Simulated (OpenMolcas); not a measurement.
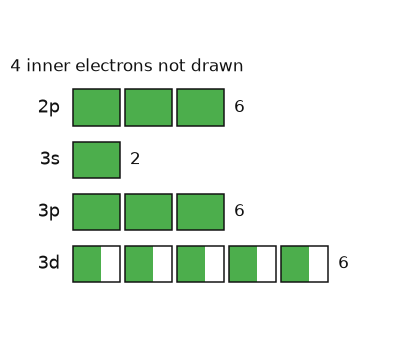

The outer shells of the leading configuration of the lowest level: a box for each of the 2l + 1 orbitals, shaded by the share of the shell that is filled, with the electron count at the right.

## Multiconfigurational calculation: Ni⁴⁺ (part 1 of 2)

- system: Ni⁴⁺, among 6 point charges of −1 e at 2.26 Å, octahedron (Oh), whose field is part of the energies.
- method: state-averaged CASSCF, active space 6 electrons in the shell 3d, basis ANO-RCC-VDZP, DKH2 scalar Hamiltonian, spin-orbit coupling by RASSI with atomic mean-field integrals (OpenMolcas)

**Input file**
```
&GATEWAY
Coord
1

Ni 0.0 0.0 0.0
Basis=ANO-RCC-VDZP
Group=XYZ
NoMove
AngMom=0.0 0.0 0.0
AMFI
XField
3 Angstrom 0
2.260000 0.000000 0.000000 -1.000000
0.000000 2.260000 0.000000 -1.000000
0.000000 0.000000 2.260000 -1.000000
&SEWARD
&RASSCF
FileOrb=start.orb
Symmetry=1
Spin=5
nActEl=6 0 0
Inactive=3 6
Ras2=5 0
CIRoot=5 5 1
SDav=5
CIMx=300
Iter=120 100
PrWF=0.3
OrbListing=Nothing
MaxOrb=0
>>> COPY $Project.JobIph JOB001
&RASSCF
FileOrb=start.orb
Symmetry=1
Spin=3
nActEl=6 0 0
Inactive=3 6
Ras2=5 0
CIRoot=45 45 1
SDav=45
CIMx=300
Iter=120 100
PrWF=0.3
OrbListing=Nothing
MaxOrb=0
>>> COPY $Project.JobIph JOB002
&RASSCF
FileOrb=start.orb
Symmetry=1
Spin=1
nActEl=6 0 0
Inactive=3 6
Ras2=5 0
CIRoot=50 50 1
SDav=50
CIMx=300
Iter=120 100
PrWF=0.3
OrbListing=Nothing
MaxOrb=0
>>> COPY $Project.JobIph JOB003
&RASSI
NrOfJobIphs=3 5 45 50
1 2 3 4 5
1 2 3 4 5 6 7 8 9 10 11 12 13 14 15 16 17 18 19 20 21 22 23 24 25 26 27
28 29 30 31 32 33 34 35 36 37 38 39 40 41 42 43 44 45
1 2 3 4 5 6 7 8 9 10 11 12 13 14 15 16 17 18 19 20 21 22 23 24 25 26 27
28 29 30 31 32 33 34 35 36 37 38 39 40 41 42 43 44 45 46 47 48 49 50
IphNames
JOB001
JOB002
JOB003
EJob
SpinOrbit
DIPRint=1.0
SOCoupling=1000.0
Subsets=2
Property=9
'ANGMOM' 1 'ANGMOM' 2 'ANGMOM' 3 'MLTPL  1' 1 'MLTPL  1' 2 'MLTPL  1' 3
'AMFI' 1 'AMFI' 2 'AMFI' 3
SOProperty=3
'ANGMOM' 1 'ANGMOM' 2 'ANGMOM' 3
```

The file start.orb holds starting orbitals from an earlier step. A driver script formed the levels outside the program, from RASSI's spin-orbit matrix and the active-space energies, averaged over the components of each term or state.

Launched with:
```bash
OMP_NUM_THREADS=1 MOLCAS_MEM=1689 MOLCAS_PROJECT=a pymolcas a.inp > a.log  # once for each step of the input, in one work folder
```

**The program's output (extracts)**
```
--- SEWARD ---
Basis set label: NI.ANO-RCC...5S4P2D1F.

      Electronic valence basis set:
      ------------------
      Associated Effective Charge  28.000000 au
      Associated Actual Charge     28.000000 au
      Nuclear Model: Point charge

      Shell  nPrim  nBasis  Cartesian Spherical Contaminant
         s      21       5        X
         p      15       4        X
         d      10       2                 X
         f       6       1                 X
                  Relativistic Douglas-Kroll-Hess integrals:
                    - DKH order of Hamiltonian: 2
                    - DKH order of Properties : 0
                  Atomic mean-field integrals
--- RASSCF ---
Wave function specifications:
      -----------------------------

      Number of closed shell electrons          18
      Number of electrons in active shells       6
      Max number of holes in RAS1 space          0
      Max nr of electrons in RAS3 space          0
      Number of inactive orbitals                9
      Number of active orbitals                  5
      Number of secondary orbitals              20
      Spin quantum number                      2.0
      State symmetry                             1
Orbital specifications:
      -----------------------

      Symmetry species                           1   2
                                                ag  au
      Frozen orbitals                            0   0
      Inactive orbitals                          3   6
      Active orbitals                            5   0
      RAS1 orbitals                              0   0
      RAS2 orbitals                              5   0
      RAS3 orbitals                              0   0
      Secondary orbitals                         7  13
      Deleted orbitals                           0   0
      Number of basis functions                 15  19
      Number of CSFs                             5
      Number of root(s) required                 5
      Iter CI   SX   CI       RASSCF       Energy    max ROT     max BLB   max BLB  Level Ln srch  Step   QN
          iter iter root      energy       change     param      element    value   shift minimum  type update
 Nr of preliminary CI iterations:   1
      Total energies have been shifted. Add                -1000.00 au
        1   1    6    0  -519.72317272    0.00E+00  -2.06E-01*   8  15 1  8.60E-01*  0.00   0.00    SX    NO
        2   1    5    0  -520.57445471   -8.51E-01*  3.60E-02    5  11 2  4.08E-01*  0.00   0.00    SX    NO
        3   1    5    0  -520.61051884   -3.61E-02* -3.17E-02    4  10 2 -9.67E-02*  0.00   0.00    SX    NO
        4   1    5    0  -520.61771793   -7.20E-03*  1.69E-02    5  11 2  7.29E-02*  0.00   0.00    SX    NO
        5   1    4    0  -520.61989566   -2.18E-03* -6.22E-03    5  11 2 -4.02E-02*  0.00   0.63    QN   YES
        6   1    4    0  -520.62107616   -1.18E-03* -2.72E-04    4  11 1  1.08E-03*  0.00   1.04    QN   YES
        7   1    3    0  -520.62107777   -1.62E-06* -3.81E-06    4  10 2  5.26E-05   0.00   1.00    QN   YES
        8   1    2    0  -520.62107777   -1.14E-09  -5.32E-07    5  11 2  6.44E-06   0.00   1.14    QN   YES
      Convergence after  8 iterations
        9   1    2    0  -520.62107777   -1.64E-11  -5.32E-07    3  10 1  1.05E-07   0.00   1.14    QN   YES
      Natural orbitals and occupation numbers for root  1
      sym 1:   2.000000   1.000000   1.000000   1.000000   1.000000
      Natural orbitals and occupation numbers for root  2
      sym 1:   1.000000   2.000000   1.000000   1.000000   1.000000
      Natural orbitals and occupation numbers for root  3
      sym 1:   1.000000   1.000000   1.000000   2.000000   1.000000
::    RASSCF root number  1 Total energy:  -1520.62227370
::    RASSCF root number  2 Total energy:  -1520.62227370
::    RASSCF root number  3 Total energy:  -1520.62227370
::    RASSCF root number  4 Total energy:  -1520.61928389
::    RASSCF root number  5 Total energy:  -1520.61928389
--- RASSCF ---
Wave function specifications:
      -----------------------------

      Number of closed shell electrons          18
      Number of electrons in active shells       6
      Max number of holes in RAS1 space          0
      Max nr of electrons in RAS3 space          0
      Number of inactive orbitals                9
      Number of active orbitals                  5
      Number of secondary orbitals              20
      Spin quantum number                      1.0
      State symmetry                             1
Orbital specifications:
      -----------------------

      Symmetry species                           1   2
                                                ag  au
      Frozen orbitals                            0   0
      Inactive orbitals                          3   6
      Active orbitals                            5   0
      RAS1 orbitals                              0   0
      RAS2 orbitals                              5   0
      RAS3 orbitals                              0   0
      Secondary orbitals                         7  13
      Deleted orbitals                           0   0
      Number of basis functions                 15  19
      Number of CSFs                            45
      Number of root(s) required                45
      Iter CI   SX   CI       RASSCF       Energy    max ROT     max BLB   max BLB  Level Ln srch  Step   QN
          iter iter root      energy       change     param      element    value   shift minimum  type update
 Nr of preliminary CI iterations:   1
      Total energies have been shifted. Add                -1000.00 au
        1   1    3    0  -520.41745855    0.00E+00   8.78E-03    6  13 1 -2.38E-02*  0.00   0.00    SX    NO
        2   1    4    0  -520.41809210   -6.34E-04*  3.50E-03    6  12 2 -1.87E-02*  0.00   0.00    SX    NO
        3   1    4    0  -520.41820842   -1.16E-04* -2.28E-03    6  12 2  8.79E-03*  0.00   0.00    SX    NO
        4   1    4    0  -520.41824711   -3.87E-05* -1.32E-03    6  12 2 -5.48E-03*  0.00   0.00    SX    NO
        5   1    4    0  -520.41826071   -1.36E-05*  4.93E-04    6  12 2  3.21E-03*  0.00   0.63    QN   YES
        6   1    2    0  -520.41826802   -7.31E-06* -1.02E-06    6  13 1 -4.09E-06   0.00   1.00    QN   YES
        7   1    2    0  -520.41826802   -2.07E-11  -2.76E-08    6  12 2 -2.43E-07   0.00   1.02    QN   YES
      Convergence after  7 iterations
        8   1    2    0  -520.41826802   -5.46E-12  -2.76E-08    6  12 2 -3.57E-08   0.00   1.02    QN   YES
      Natural orbitals and occupation numbers for root  1
      sym 1:   1.409429   1.411504   0.780369   1.411805   0.986893
      Natural orbitals and occupation numbers for root  2
      sym 1:   1.412316   1.412113   0.947354   1.410165   0.818052
      Natural orbitals and occupation numbers for root  3
      sym 1:   1.411915   1.409230   0.972909   1.412443   0.793503
::    RASSCF root number  1 Total energy:  -1520.49031930
::    RASSCF root number  2 Total energy:  -1520.49031930
::    RASSCF root number  3 Total energy:  -1520.49031930
::    RASSCF root number  4 Total energy:  -1520.48957482
::    RASSCF root number  5 Total energy:  -1520.48957482
::    RASSCF root number  6 Total energy:  -1520.48957482
::    RASSCF root number  7 Total energy:  -1520.48771786
::    RASSCF root number  8 Total energy:  -1520.48771786
::    RASSCF root number  9 Total energy:  -1520.48757813
::    RASSCF root number 10 Total energy:  -1520.48757813
::    RASSCF root number 11 Total energy:  -1520.48757813
::    RASSCF root number 12 Total energy:  -1520.47386851
::    RASSCF root number 13 Total energy:  -1520.47386851
::    RASSCF root number 14 Total energy:  -1520.47386851
::    RASSCF root number 15 Total energy:  -1520.46889614
::    RASSCF root number 16 Total energy:  -1520.46889614
::    RASSCF root number 17 Total energy:  -1520.46889614
::    RASSCF root number 18 Total energy:  -1520.46888850
::    RASSCF root number 19 Total energy:  -1520.46888850
::    RASSCF root number 20 Total energy:  -1520.46888850
::    RASSCF root number 21 Total energy:  -1520.46814719
::    RASSCF root number 22 Total energy:  -1520.45543659
::    RASSCF root number 23 Total energy:  -1520.45543659
::    RASSCF root number 24 Total energy:  -1520.45543659
::    RASSCF root number 25 Total energy:  -1520.45384625
::    RASSCF root number 26 Total energy:  -1520.45384625
::    RASSCF root number 27 Total energy:  -1520.45315378
::    RASSCF root number 28 Total energy:  -1520.45315378
::    RASSCF root number 29 Total energy:  -1520.45315378
::    RASSCF root number 30 Total energy:  -1520.45254641
--- RASSCF ---
Wave function specifications:
      -----------------------------

      Number of closed shell electrons          18
      Number of electrons in active shells       6
      Max number of holes in RAS1 space          0
      Max nr of electrons in RAS3 space          0
      Number of inactive orbitals                9
      Number of active orbitals                  5
      Number of secondary orbitals              20
      Spin quantum number                      0.0
      State symmetry                             1
Orbital specifications:
      -----------------------

      Symmetry species                           1   2
                                                ag  au
      Frozen orbitals                            0   0
      Inactive orbitals                          3   6
      Active orbitals                            5   0
      RAS1 orbitals                              0   0
      RAS2 orbitals                              5   0
      RAS3 orbitals                              0   0
      Secondary orbitals                         7  13
      Deleted orbitals                           0   0
      Number of basis functions                 15  19
      Number of CSFs                            50
      Number of root(s) required                50
      Iter CI   SX   CI       RASSCF       Energy    max ROT     max BLB   max BLB  Level Ln srch  Step   QN
          iter iter root      energy       change     param      element    value   shift minimum  type update
 Nr of preliminary CI iterations:   1
      Total energies have been shifted. Add                -1000.00 au
        1   1    3    0  -520.31726810    0.00E+00  -4.36E-03    8  15 1 -1.17E-02*  0.00   0.00    SX    NO
        2   1    4    0  -520.31742653   -1.58E-04*  1.75E-03    4  11 2 -9.35E-03*  0.00   0.00    SX    NO
        3   1    4    0  -520.31745563   -2.91E-05* -1.14E-03    4  11 2  4.40E-03*  0.00   0.00    SX    NO
        4   1    4    0  -520.31746539   -9.76E-06* -6.65E-04    4  11 2 -2.76E-03*  0.00   0.00    SX    NO
        5   1    4    0  -520.31746882   -3.43E-06*  2.48E-04    4  11 2  1.62E-03*  0.00   0.63    QN   YES
        6   1    2    0  -520.31747069   -1.86E-06* -3.43E-07    5  14 1 -1.26E-06   0.00   1.00    QN   YES
        7   1    2    0  -520.31747069   -2.73E-12  -1.96E-08    4  11 2 -1.63E-07   0.00   1.04    QN   YES
      Convergence after  7 iterations
        8   1    2    0  -520.31747069   -2.27E-12  -1.96E-08    4  11 2 -1.49E-08   0.00   1.04    QN   YES
      Natural orbitals and occupation numbers for root  1
      sym 1:   1.618200   1.618200   0.572701   1.618200   0.572701
      Natural orbitals and occupation numbers for root  2
      sym 1:   1.638617   1.698259   0.656216   1.098593   0.908314
      Natural orbitals and occupation numbers for root  3
      sym 1:   1.175847   1.456922   0.700110   1.807580   0.859542
::    RASSCF root number  1 Total energy:  -1520.42543500
::    RASSCF root number  2 Total energy:  -1520.42465222
::    RASSCF root number  3 Total energy:  -1520.42465222
::    RASSCF root number  4 Total energy:  -1520.42465222
::    RASSCF root number  5 Total energy:  -1520.42384883
::    RASSCF root number  6 Total energy:  -1520.42384883
::    RASSCF root number  7 Total energy:  -1520.42384883
::    RASSCF root number  8 Total energy:  -1520.42177718
::    RASSCF root number  9 Total energy:  -1520.42128409
::    RASSCF root number 10 Total energy:  -1520.42128409
::    RASSCF root number 11 Total energy:  -1520.42128409
::    RASSCF root number 12 Total energy:  -1520.42118806
::    RASSCF root number 13 Total energy:  -1520.42118806
::    RASSCF root number 14 Total energy:  -1520.41372070
::    RASSCF root number 15 Total energy:  -1520.41279706
::    RASSCF root number 16 Total energy:  -1520.41279706
::    RASSCF root number 17 Total energy:  -1520.41279706
::    RASSCF root number 18 Total energy:  -1520.41217503
::    RASSCF root number 19 Total energy:  -1520.41217503
::    RASSCF root number 20 Total energy:  -1520.40992763
::    RASSCF root number 21 Total energy:  -1520.40992763
::    RASSCF root number 22 Total energy:  -1520.40992763
::    RASSCF root number 23 Total energy:  -1520.37734286
::    RASSCF root number 24 Total energy:  -1520.36135510
::    RASSCF root number 25 Total energy:  -1520.36135510
::    RASSCF root number 26 Total energy:  -1520.36135510
::    RASSCF root number 27 Total energy:  -1520.35864523
::    RASSCF root number 28 Total energy:  -1520.35864523
::    RASSCF root number 29 Total energy:  -1520.31961176
::    RASSCF root number 30 Total energy:  -1520.31916289
```

(Continued in part 2.) Outcome of the run: converged.

The OpenMolcas run behind this took 23 s on one thread of Arm Neoverse V1. The host was shared, so the time is rough.
